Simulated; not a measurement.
# Mo: reflectivity from infrared to ultraviolet

Mo (space group Im3̄m, No. 229); a = 3.147 Å. The response was computed with PBE, from independent transitions between the bands, on a mesh of 20 × 20 × 20 k-points. The carriers enter as a Drude term with a damping of 0.05 eV, which is set by hand.

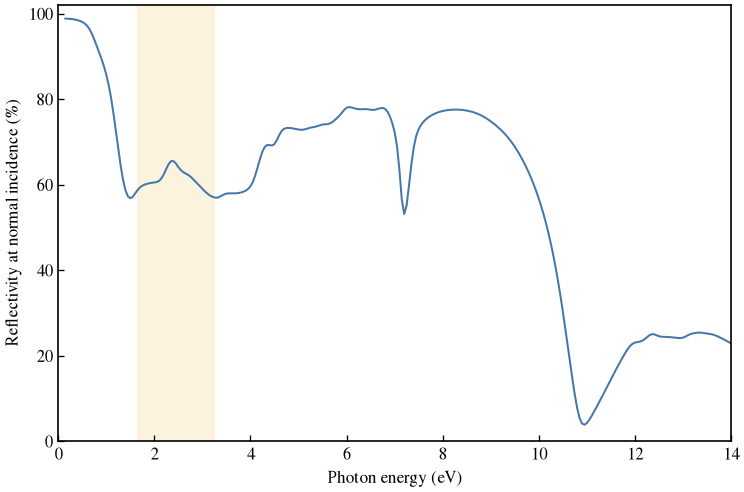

At 0.5 eV the metal reflects 98 % of the light. Within the visible range (shaded) the value runs between 57 and 65 %. Reflectivity falls under one half at 10.2 eV. The carriers alone would have a plasma energy of 8.7 eV; transitions between bands shape the curve as well.

Local fields are left out.

The run (SCF and optical response, PBE, Mo, 1 atom, k-mesh 14×14×14, cutoff 420 eV, dense mesh 20×20×20) took 12 s on 4 threads of Intel Xeon Platinum 8488C (Sapphire Rapids), shared host.
